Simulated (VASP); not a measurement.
# Which axis? Three views of Ni₂Si

Ni₂Si, hexagonal, space group P6₃/mmc (No. 194); a = 3.870 Å and c = 4.915 Å. Cell and atoms were relaxed with PBEsol in VASP.

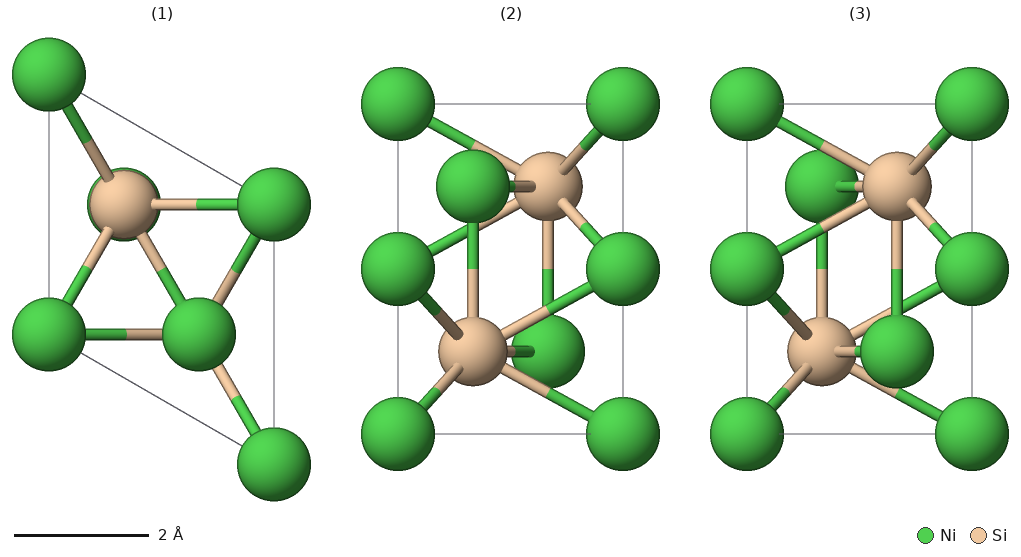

**Which panel looks down c?** Panel (1). Down c the outline of a hexagonal cell is a rhombus with angles of 60° and 120°, 3.87 Å on a side. The other two show rectangles of 3.35 by 4.92 Å, since a and b make an angle of 120° and so one of them is seen foreshortened.

Atoms that lie behind one another merge in such a view: the 16 balls drawn show at 10 places down a, 10 places down b and 6 places down c.

The run (VASP, cell relaxation, PBEsol, spin-polarised, SiNi2, 6 atoms, k-mesh 12×12×8, cutoff 520 eV) took 3.8 min on 8 MPI ranks of Intel Xeon Platinum 8259CL at 2.50GHz (Skylake/Cascade Lake), shared host.
